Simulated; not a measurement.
## The interstitial Mg_i (void) in SiC (F-43m) at charge 0

One charge state (0) of a interstitial in SiC (F-43m), run in a cell of 54 host atoms with 1 Mg put in.

Main program and level: unnamed code; plane-wave PAW DFT, r2SCAN; relaxation and single points of a defect supercell.

**1. Starting point**

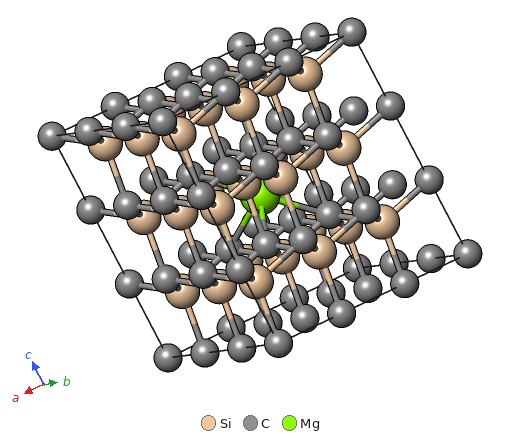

Start, viewed slightly off an axis; silicon light orange, carbon grey, magnesium green. Bonds to atoms that aren't drawn are left out. Some periodic images of atoms are drawn too.

The cell holds 55 atoms: 27 Si, 27 C and 1 Mg. Cell: a = 9.242 Å, b = 9.242 Å, c = 9.242 Å, α = 60.0°, β = 60.0°, γ = 60.0°. It derives from SiC (space group F-43m). Nearest the centre at fractional (0.250, 0.250, 0.917): Mg55 at 0.00 Å, Si25 at 1.89 Å, Si7 at 1.89 Å, Si19 at 1.89 Å, Si29 at 1.89 Å, C20 at 2.18 Å, C8 at 2.18 Å, C2 at 2.18 Å.

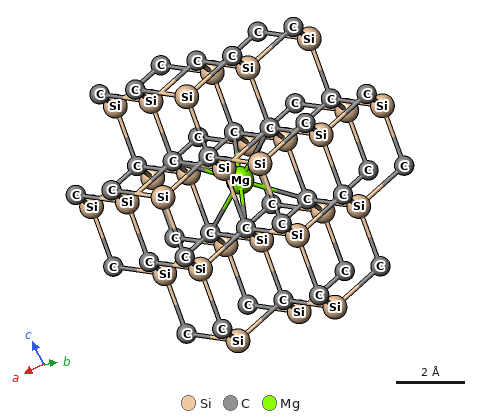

The atoms within 5 Å of the centre.

Known beforehand: the electronic dielectric constant, 7.06, and the static one, 10.43, computed on the host (DFPT, PBEsol, on the r2SCAN cell), and a cell off the functional's own equilibrium shifts the ionic part.

The cell's shortest repeat is 9.2 Å.

**2. Geometry, r2SCAN**

Random displacements of about 0.05 Å break the site symmetry at the start, so that the relaxation can reach a distorted minimum if there is one. Forces are taken on a 2×2×2 shifted mesh.

The input, q0.relax/input.yaml:

```yaml
crystal:
  lattice:
    - [0.0, 6.53488873, 6.53488873]
    - [6.53488873, 0.0, 6.53488873]
    - [6.53488873, 6.53488873, 0.0]
  atoms:
    - { symbol: Si, position: [0.0, 0.0, 0.0] }
    - { symbol: C, position: [0.08333333, 0.08333333, 0.08333333] }
    - { symbol: Si, position: [0.0, 0.0, 0.33333333] }
    - { symbol: C, position: [0.08333333, 0.08333333, 0.41666667] }
    - { symbol: Si, position: [0.0, 0.0, 0.66666667] }
    - { symbol: C, position: [0.08333333, 0.08333333, 0.75] }
    - { symbol: Si, position: [0.0, 0.33333333, 0.0] }
    - { symbol: C, position: [0.08333333, 0.41666667, 0.08333333] }
    - { symbol: Si, position: [0.0, 0.33333333, 0.33333333] }
    - { symbol: C, position: [0.08333333, 0.41666667, 0.41666667] }
    - { symbol: Si, position: [0.0, 0.33333333, 0.66666667] }
    - { symbol: C, position: [0.08333333, 0.41666667, 0.75] }
    - { symbol: Si, position: [0.0, 0.66666667, 0.0] }
    - { symbol: C, position: [0.08333333, 0.75, 0.08333333] }
    - { symbol: Si, position: [0.0, 0.66666667, 0.33333333] }
    - { symbol: C, position: [0.08333333, 0.75, 0.41666667] }
    - { symbol: Si, position: [0.0, 0.66666667, 0.66666667] }
    - { symbol: C, position: [0.08333333, 0.75, 0.75] }
    - { symbol: Si, position: [0.33333333, 0.0, 0.0] }
    - { symbol: C, position: [0.41666667, 0.08333333, 0.08333333] }
    - { symbol: Si, position: [0.33333333, 0.0, 0.33333333] }
    - { symbol: C, position: [0.41666667, 0.08333333, 0.41666667] }
    - { symbol: Si, position: [0.33333333, 0.0, 0.66666667] }
    - { symbol: C, position: [0.41666667, 0.08333333, 0.75] }
    - { symbol: Si, position: [0.33333333, 0.33333333, 0.0] }
    - { symbol: C, position: [0.41666667, 0.41666667, 0.08333333] }
    - { symbol: Si, position: [0.33333333, 0.33333333, 0.33333333] }
    - { symbol: C, position: [0.41666667, 0.41666667, 0.41666667] }
    - { symbol: Si, position: [0.33333333, 0.33333333, 0.66666667] }
    - { symbol: C, position: [0.41666667, 0.41666667, 0.75] }
    - { symbol: Si, position: [0.33333333, 0.66666667, 0.0] }
    - { symbol: C, position: [0.41666667, 0.75, 0.08333333] }
    - { symbol: Si, position: [0.33333333, 0.66666667, 0.33333333] }
    - { symbol: C, position: [0.41666667, 0.75, 0.41666667] }
    - { symbol: Si, position: [0.33333333, 0.66666667, 0.66666667] }
    - { symbol: C, position: [0.41666667, 0.75, 0.75] }
    - { symbol: Si, position: [0.66666667, 0.0, 0.0] }
    - { symbol: C, position: [0.75, 0.08333333, 0.08333333] }
    - { symbol: Si, position: [0.66666667, 0.0, 0.33333333] }
    - { symbol: C, position: [0.75, 0.08333333, 0.41666667] }
    - { symbol: Si, position: [0.66666667, 0.0, 0.66666667] }
    - { symbol: C, position: [0.75, 0.08333333, 0.75] }
    - { symbol: Si, position: [0.66666667, 0.33333333, 0.0] }
    - { symbol: C, position: [0.75, 0.41666667, 0.08333333] }
    - { symbol: Si, position: [0.66666667, 0.33333333, 0.33333333] }
    - { symbol: C, position: [0.75, 0.41666667, 0.41666667] }
    - { symbol: Si, position: [0.66666667, 0.33333333, 0.66666667] }
    - { symbol: C, position: [0.75, 0.41666667, 0.75] }
    - { symbol: Si, position: [0.66666667, 0.66666667, 0.0] }
    - { symbol: C, position: [0.75, 0.75, 0.08333333] }
    - { symbol: Si, position: [0.66666667, 0.66666667, 0.33333333] }
    - { symbol: C, position: [0.75, 0.75, 0.41666667] }
    - { symbol: Si, position: [0.66666667, 0.66666667, 0.66666667] }
    - { symbol: C, position: [0.75, 0.75, 0.75] }
    - { symbol: Mg, position: [0.25, 0.25, 0.916667] }
  host:
    repeats: [3, 3, 3]
    atoms:
      - { symbol: Si, position: [0.0, 0.0, 0.0] }
      - { symbol: C, position: [0.25, 0.25, 0.25] }
basis:
  ecutwfc: 500
  xc_grid: 2
hamiltonian:
  xc: r2scan
  pseudopotentials: { kind: paw, paw: { folder: soft_1 } }
kpoints:
  mp_grid: { grid: [2, 2, 2], shift: [0.5, 0.5, 0.5] }
scf:
  occupations: { method: fixed }
  max_iter: 80
output:
  forces: true
  charged_corrections:
    epsilon: 7.06
    static_epsilon: 10.43
    defect_position: [0.25, 0.25, 0.916667]
relax:
  f_tol: 0.02
  max_steps: 80
  random_displacement: { amplitude: 0.05, seed: 620 }
checkpoint:
  write: "../q0.relax.run"
  compress: false
  write_wavefunctions: true
  write_every: 100000
```

Run with:

```
> dft run input.yaml --threads 4 --pin off --max-ram 7536MiB --backend cpu --events-out ev --progress --plain --runs-dir out
```

Numbers of over 12 decimals in the logs are rounded to 6 here.

Log:

```text
[... repeated set-up lines and file paths are left out, and long positions are rounded to six places ...]
Engine: dft, aarch64-unknown-linux-gnu
Pseudopotentials: kind: paw
Pseudopotential: Si, paw, valence charge 4, recommended cutoff 500 eV (meta_gga), soft_1/Si.paw
Pseudopotential: C, paw, valence charge 4, recommended cutoff 500 eV (meta_gga), soft_1/C.paw
Pseudopotential: Mg, paw, valence charge 10, recommended cutoff 500 eV (meta_gga), soft_1/Mg.paw
Functional definition: r2SCAN
  parameter k0 = 0.174
  parameter k1 = 0.065
  parameter a1 = 4.9479
  exchange = r2scan_x(k0 = k0, k1 = k1, a1 = a1)
  correlation = r2scan_c
Crystal: 55 atoms, lattice volume = 558.142 Å³
Basis set: ecut = 500 eV, 14163 PW (Γ), exchange–correlation on 144×144×144 points (8 copies of the dense FFT grid, shifted against one another)
Bands: 168, of which v1, the nominal top of the filled ones, is band 113 counted from 1 (112 counted from 0)
Symmetry: 1 space group operations
k-points: 4 of 8 (time reversal used)
Non-local potential: Si, projectors of the file, l = 0: 2, l = 1: 2, l = 2: 1
Non-local potential: C, projectors of the file, l = 0: 2, l = 1: 2, l = 2: 1
Non-local potential: Mg, projectors of the file, l = 0: 3, l = 1: 2, l = 2: 1
PAW form: soft (Blöchl's): semilocal exchange-correlation on the pseudo side does not see the compensation charge
PAW frozen core: Si, regenerated for the run's functional (the file was generated under x = pbe(κ = 0.804, μ = 0.219515), c = pbe(β = 0.066725))
PAW frozen core: C, regenerated for the run's functional (the file was generated under x = pbe(κ = 0.804, μ = 0.219515), c = pbe(β = 0.066725))
PAW frozen core: Mg, regenerated for the run's functional (the file was generated under x = pbe(κ = 0.804, μ = 0.219515), c = pbe(β = 0.066725))
PAW one-centre angular grid: Si, 302 points (default); XC on 160 Gauss nodes
PAW one-centre angular grid: C, 302 points (default); XC on 219 of its mesh's 2255 points in the sphere
PAW one-centre angular grid: Mg, 302 points (default); XC on 224 Gauss nodes
Initial density: superposition of atomic densities (chi_scale 0.1, normalization cell, long waves kept (reshape's long-wave potential 0.20 eV rms))
Initial wavefunctions: pseudopotential atomic-orbital guess
Functional: x = r2scan, c = r2scan; τ floored in thin density (d = 2e-4 eV/Å³)
SCF iter   1: F=—  HF=-26003.374565 eV  |F-HF|=—  |Δ(HF+E_count)|=         —  Δρ=1.30e-1  dr2=1.20e2  dr2_τ=1.35e1  ethr=3.10e-3  ⟨swp⟩=5.0  Hψ=2360  notcnv=0  defer=199
preconditioner: auto → Resta (q_TF=auto, 2.347 Å⁻¹)  ε∞=3.9  [insulator: Δε(μ)=0.400 eV  Ē_g=13.552 eV  n_scr=112 (ndim 8)  ℏωp=23.2 eV  f_vac=0.000  ε∞_Penn≈3.9]
SCF iter   2: F=—  HF=-25973.951991 eV  |F-HF|=—  |Δ(HF+E_count)|=    2.94e1  Δρ=4.93e-2  dr2=1.34e1  dr2_τ=1.24e0  ethr=3.10e-3  ⟨swp⟩=3.8  Hψ=1591  notcnv=0  defer=209
SCF iter   3: F=—  HF=-25974.198987 eV  |F-HF|=—  |Δ(HF+E_count)|=   2.47e-1  Δρ=1.80e-2  dr2=1.18e0  dr2_τ=4.31e-2  ethr=3.10e-3  ⟨swp⟩=2.2  Hψ=1062  notcnv=0  defer=212
SCF iter   4: F=—  HF=-25974.434939 eV  |F-HF|=—  |Δ(HF+E_count)|=   2.36e-1  Δρ=1.80e-3  dr2=1.47e-2  dr2_τ=2.08e-3  ethr=5.23e-4  ⟨swp⟩=3.0  Hψ=919  notcnv=0  defer=212
SCF iter   5: F=—  HF=-25974.436656 eV  |F-HF|=—  |Δ(HF+E_count)|=   1.72e-3  Δρ=4.88e-4  dr2=1.18e-3  dr2_τ=8.62e-5  ethr=6.49e-6  ⟨swp⟩=3.0  Hψ=943  notcnv=0  defer=212
SCF iter   6: F=—  HF=-25974.436776 eV  |F-HF|=—  |Δ(HF+E_count)|=   1.20e-4  Δρ=1.11e-4  dr2=7.14e-5  dr2_τ=7.06e-6  ethr=5.23e-7  ⟨swp⟩=2.0  Hψ=1129  notcnv=0  defer=212
SCF iter   7: F=-25974.436793 eV  HF=-25974.436795 eV  |F-HF|=1.03e-6  |Δ(HF+E_count)|=   1.80e-5  Δρ=2.70e-5  dr2=4.61e-6  dr2_τ=3.43e-7  ethr=4.42e-9  ⟨swp⟩=5.0  Hψ=2312  notcnv=0
SCF 1 converged in 7 iterations: F = -25974.436793 eV  dr2 = 4.61e-6
  greatest PAW one-centre occupation: 1.000 electrons in one spin orbital (limit 2), on the Mg atom at site 54 (counted from 0), in its partial waves of l = 1
relax step   1: F+E_penalty+E_count = -25974.43679347 eV  Δ(F+E_penalty+E_count) = +0.000e0 eV  max|allowed force component| = 1.022e1 eV/Å  Δτ_max = 0.0000 Å  (7 SCF iters, dr2 threshold 1.00e-5 eV, accepted)
[... the SCF cycles and remarks between the steps are left out from here to the last step ...]
relax step   2: F+E_penalty+E_count = -25982.28872313 eV  Δ(F+E_penalty+E_count) = -7.852e0 eV  max|allowed force component| = 3.565e0 eV/Å  Δτ_max = 0.1999 Å  (6 SCF iters, dr2 threshold 1.00e-4 eV, accepted)
relax step   3: F+E_penalty+E_count = -25983.59200730 eV  Δ(F+E_penalty+E_count) = -1.303e0 eV  max|allowed force component| = 2.249e-1 eV/Å  Δτ_max = 0.1056 Å  (5 SCF iters, dr2 threshold 1.00e-4 eV, accepted)
relax step   4: F+E_penalty+E_count = -25983.55964616 eV  Δ(F+E_penalty+E_count) = +3.236e-2 eV  max|allowed force component| = 4.662e-1 eV/Å  Δτ_max = 0.0407 Å  (5 SCF iters, dr2 threshold 3.16e-6 eV, rejected (line search))
relax step   5: F+E_penalty+E_count = -25983.60947320 eV  Δ(F+E_penalty+E_count) = -1.747e-2 eV  max|allowed force component| = 4.461e-2 eV/Å  Δτ_max = 0.0126 Å  (6 SCF iters, accepted)
relax step   6: F+E_penalty+E_count = -25983.61048628 eV  Δ(F+E_penalty+E_count) = -1.013e-3 eV  max|allowed force component| = 6.216e-2 eV/Å  Δτ_max = 0.0026 Å  (5 SCF iters, accepted)
relax step   7: F+E_penalty+E_count = -25983.60398828 eV  Δ(F+E_penalty+E_count) = +6.498e-3 eV  max|allowed force component| = 1.471e-1 eV/Å  Δτ_max = 0.0222 Å  (6 SCF iters, rejected (line search))
relax step   8: F+E_penalty+E_count = -25983.61257486 eV  Δ(F+E_penalty+E_count) = -2.089e-3 eV  max|allowed force component| = 6.449e-2 eV/Å  Δτ_max = 0.0074 Å  (6 SCF iters, accepted)
relax step   9: F+E_penalty+E_count = -25983.55392271 eV  Δ(F+E_penalty+E_count) = +5.865e-2 eV  max|allowed force component| = 3.571e-1 eV/Å  Δτ_max = 0.0579 Å  (5 SCF iters, dr2 threshold 4.16e-6 eV, rejected (line search))
relax step  10: F+E_penalty+E_count = -25983.61404955 eV  Δ(F+E_penalty+E_count) = -1.475e-3 eV  max|allowed force component| = 4.264e-2 eV/Å  Δτ_max = 0.0067 Å  (7 SCF iters, accepted)
relax step  11: F+E_penalty+E_count = -25983.61468798 eV  Δ(F+E_penalty+E_count) = -6.384e-4 eV  max|allowed force component| = 4.110e-2 eV/Å  Δτ_max = 0.0102 Å  (4 SCF iters, dr2 threshold 7.95e-7 eV, accepted)
relax step  12: F+E_penalty+E_count = -25983.61523902 eV  Δ(F+E_penalty+E_count) = -5.510e-4 eV  max|allowed force component| = 2.380e-2 eV/Å  Δτ_max = 0.0029 Å  (4 SCF iters, dr2 threshold 7.39e-7 eV, accepted)
SCF iter   1: F=—  HF=-25983.615693 eV  |F-HF|=—  |Δ(HF+E_count)|=         —  Δρ=1.04e-4  dr2=6.96e-5  dr2_τ=4.95e-5  ethr=2.38e-7  ⟨swp⟩=5.0  Hψ=1332  notcnv=0  defer=212
SCF iter   2: F=—  HF=-25983.615460 eV  |F-HF|=—  |Δ(HF+E_count)|=   2.33e-4  Δρ=5.51e-5  dr2=1.58e-5  dr2_τ=1.43e-7  ethr=3.08e-8  ⟨swp⟩=2.0  Hψ=956  notcnv=0  defer=212
SCF iter   3: F=—  HF=-25983.615458 eV  |F-HF|=—  |Δ(HF+E_count)|=   1.71e-6  Δρ=1.02e-5  dr2=4.28e-7  dr2_τ=3.86e-8  ethr=7.00e-9  ⟨swp⟩=2.0  Hψ=839  notcnv=0  defer=212
SCF iter   4: F=-25983.615458 eV  HF=-25983.615458 eV  |F-HF|=1.74e-8  |Δ(HF+E_count)|=   1.58e-7  Δρ=2.93e-6  dr2=3.75e-8  dr2_τ=1.80e-9  ethr=4.42e-11  ⟨swp⟩=5.0  Hψ=2289  notcnv=0
SCF 13 converged in 4 iterations: F = -25983.615458 eV  dr2 = 3.75e-8
relax step  13: F+E_penalty+E_count = -25983.61545826 eV  Δ(F+E_penalty+E_count) = -2.192e-4 eV  max|allowed force component| = 1.229e-2 eV/Å  Δτ_max = 0.0013 Å  (4 SCF iters, accepted)
NSCF: frozen V_eff on 4 k-points
the band table was solved once a step of the walk had ended and its energy, with any forces and stress, was formed, with the checks that follow a solve (3999 applications of the Hamiltonian). They found nothing against the state; [...]
iter 1 solved again at ethr=1.66e-11 eV; its pass at ethr=3.10e-3 eV (dr2=3.76e-8 eV) is discarded
SCF iter   1: F=—  HF=-25983.615458 eV  |F-HF|=—  |Δ(HF+E_count)|=         —  Δρ=2.93e-6  dr2=3.75e-8  dr2_τ=1.80e-9  ethr=1.66e-11  ⟨swp⟩=1.0  Hψ=1880  notcnv=0
SCF iter   2: F=-25983.615458 eV  HF=-25983.615458 eV  |F-HF|=7.67e-9  |Δ(HF+E_count)|=   1.35e-8  Δρ=1.84e-6  dr2=1.51e-8  dr2_τ=2.19e-10  ethr=1.66e-11  ⟨swp⟩=3.0  Hψ=1557  notcnv=0
SCF 14 converged in 2 iterations: F = -25983.615458 eV  dr2 = 1.51e-8
NSCF: frozen V_eff on 4 k-points
the band table was solved once a step of the walk had ended and its energy, with any forces and stress, was formed, with the checks that follow a solve (2477 applications of the Hamiltonian). They found nothing against the state; [...]
SCF converged after 2 iterations
Free energy (F): -25983.615458 eV
Harris-Foulkes:  -25983.615458 eV  (|F-HF|=7.67e-9)
Internal energy: -25983.615458 eV  (E = F + TS)
E sigma→0 (E₀):  -25983.615458 eV
Fermi energy:    12.210300 eV
--- Per-component energies (eV) ---
  E_band       = 420.140585
  E_kinetic    = 3703.050419
  E_local      = -4583.173830  (includes V_loc(G=0)·N_el)
  E_nonlocal   = 1386.028840
  E_hartree    = 1648.880927
  E_xc         = -2772.373671
  E_vxc        = -3229.742576  (∫ρ·V_xc dr)
  E_paw        = -17039.491438  (= ΣΔE_a)
  E_vpaw       = -304.917166  (= ΣTr[D̂ρ^β])
  E_aug_tail   = 0.000369  (compensation charges beyond the density's cutoff)
  E_vtau       = 151.132795  (kinetic-family band-sum trace: ∫τ·v_τ [+ j·A + Jᵃ·Aᵃ] dr)
  E_ewald      = -8323.778277
  E_core_change = -2.758797  (= ΣΔE_core)
  E_smearing   = -0.000000  (= −TS)
  E_closure    = 0.000000  (closes the sum)
  Σ components = -25983.615458   (vs F -25983.615458, Δ=0.00e0)
--- Forces (eV/Å), atoms counted from 1 ---
  atom   1  Si     0.00167935     0.00336545     0.00550733
  atom   2  C      0.00063827     0.00029699    -0.00625532
  [... 4 atoms left out ...]
  atom   7  Si     0.00119291    -0.00321730     0.00428950
  atom   8  C      0.00160755    -0.00112297    -0.00041589
  [... 10 atoms left out ...]
  atom  19  Si     0.00237840    -0.00568496     0.00328957
  atom  20  C     -0.00161862    -0.00148325    -0.00204120
  [... 3 atoms left out ...]
  atom  24  C      0.00173653     0.00006211    -0.00055562
  atom  25  Si    -0.00537933    -0.01230260     0.00917941
  [... 3 atoms left out ...]
  atom  29  Si     0.01008807     0.00730559     0.00744122
  atom  30  C      0.00086516     0.00014823     0.00244567
  [... 24 atoms left out ...]
  atom  55  Mg    -0.01190550     0.00558546    -0.01097597
  max |Σ_I F_I| component: 4.25e-3 eV/Å
--- Band table (eV) ---
  k-point 0: bands = ["-68.1111", "-33.2593", "-33.2590", "-33.2570", [... 160 left out ...] "18.5290", "18.5296", "18.6089", "18.8317"]
  k-point 1: bands = ["-68.1111", "-33.2593", "-33.2590", "-33.2570", [... 160 left out ...] "18.2453", "18.3178", "18.3814", "18.5174"]
  [... further k-points left out ...]
--- Relaxed structure (13 steps of the walk, 10 accepted, 0 SCFs on fresh bases) ---
  F+E_penalty+E_count = -25983.61545826 eV   max|allowed force component| = 1.229e-2 eV/Å
  atoms:
    - { symbol: Si, position: [0.000249, -0.000226, -0.001666] }
    - { symbol: C, position: [0.084184, 0.084057, 0.082332] }
    [... 4 atoms left out ...]
    - { symbol: Si, position: [-0.032379, 0.346448, 0.008514] }
    - { symbol: C, position: [0.084748, 0.415870, 0.082430] }
    [... 10 atoms left out ...]
    - { symbol: Si, position: [0.343112, -0.033423, 0.013026] }
    - { symbol: C, position: [0.417054, 0.083631, 0.082401] }
    [... 3 atoms left out ...]
    - { symbol: C, position: [0.417018, 0.083006, 0.750487] }
    - { symbol: Si, position: [0.344912, 0.343588, 0.010624] }
    [... 3 atoms left out ...]
    - { symbol: Si, position: [0.347557, 0.341854, 0.632885] }
    - { symbol: C, position: [0.416974, 0.415852, 0.750140] }
    [... 24 atoms left out ...]
    - { symbol: Mg, position: [0.250587, 0.249676, 0.915801] }
```

Run time: 4.7 min. Hardware: 4 threads of Arm Neoverse V1, shared host; peak memory 2.8 GiB; 18 min of CPU time.

Step by step:

```tsv
step	energy less that of the first step (eV)	largest force component (eV/Å)
1	0.0000	10.2231
2	-7.8519	3.5649
3	-9.1552	0.2249
4	-9.1229	0.4662
5	-9.1727	0.0446
6	-9.1737	0.0622
7	-9.1672	0.1471
8	-9.1758	0.0645
9	-9.1171	0.3571
10	-9.1773	0.0426
11	-9.1779	0.0411
12	-9.1784	0.0238
13	-9.1787	0.0123
```

Relaxation steps 4, 7, 9 were tried and not accepted.

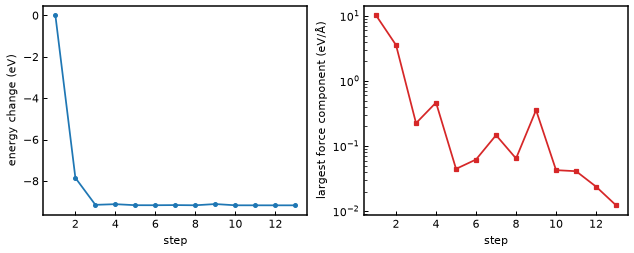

Energy and largest force along the relaxation.

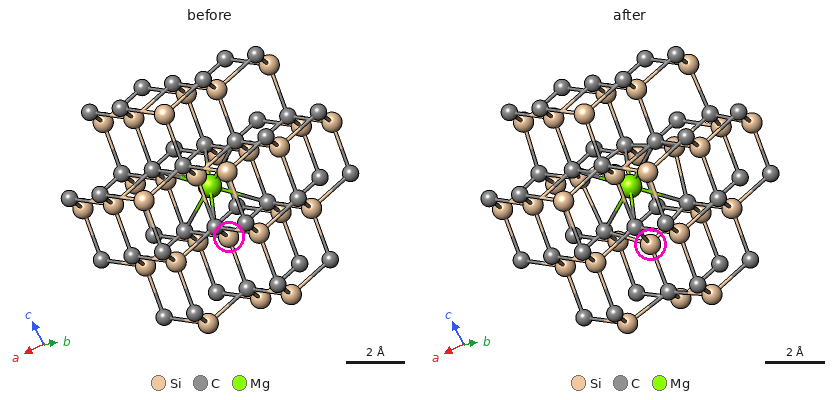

Before and after: the atoms that start within 5 Å of the centre. Si29, which moves most, is ringed if it is among them.

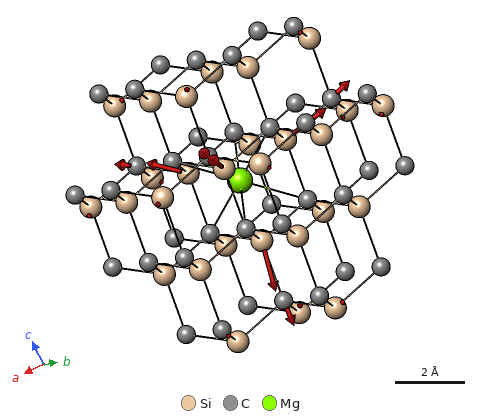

Displacements in the relaxation from the typed sites near the centre, exaggerated, the mean shift taken out; the longest in the cell stands for 0.25 Å.

The atoms that moved most (Å, from the sites as typed, ahead of the random displacement, the mean shift of all atoms taken out):

```tsv
atom	dx	dy	dz	length
Si29	-0.159	-0.129	0.146	0.252
Si7	0.147	-0.157	-0.128	0.251
Si19	-0.127	0.148	-0.157	0.250
Si25	0.142	0.144	0.140	0.246
C28	-0.061	-0.069	0.065	0.113
C44	0.065	-0.061	-0.068	0.112
C32	-0.068	0.065	-0.061	0.112
C26	0.063	0.063	0.064	0.110
```

The largest force component ends at 0.0123 eV/Å, within the tolerance of 0.02 eV/Å. The energy fell by 9.18 eV, counted from the randomly displaced start.

Neighbours of Mg55 at the end:

```tsv
atom	distance (Å)
Si29	2.135
Si7	2.135
Si25	2.136
Si19	2.136
C12	2.168
C24	2.169
C2	2.170
C30	2.173
C8	2.175
C20	2.177
```

[end of part 1 of 2]

[Logs are printed without paths, hosts, clocks, repeated set-up lines and the standing remarks that a program may print on its own settings, such as how far it seeks lower states.]

[Hosts, paths, dates, database ids (printed as entryN), source tags and the programs' standing remarks are cut or masked in the printed files.]

[A defect's name tells the site on which it was built; relaxed atoms can leave that site.]

[For some hosts the program warned that the k-mesh of the response run may be too coarse for force constants and the static dielectric constant; such warnings are not shown here.]
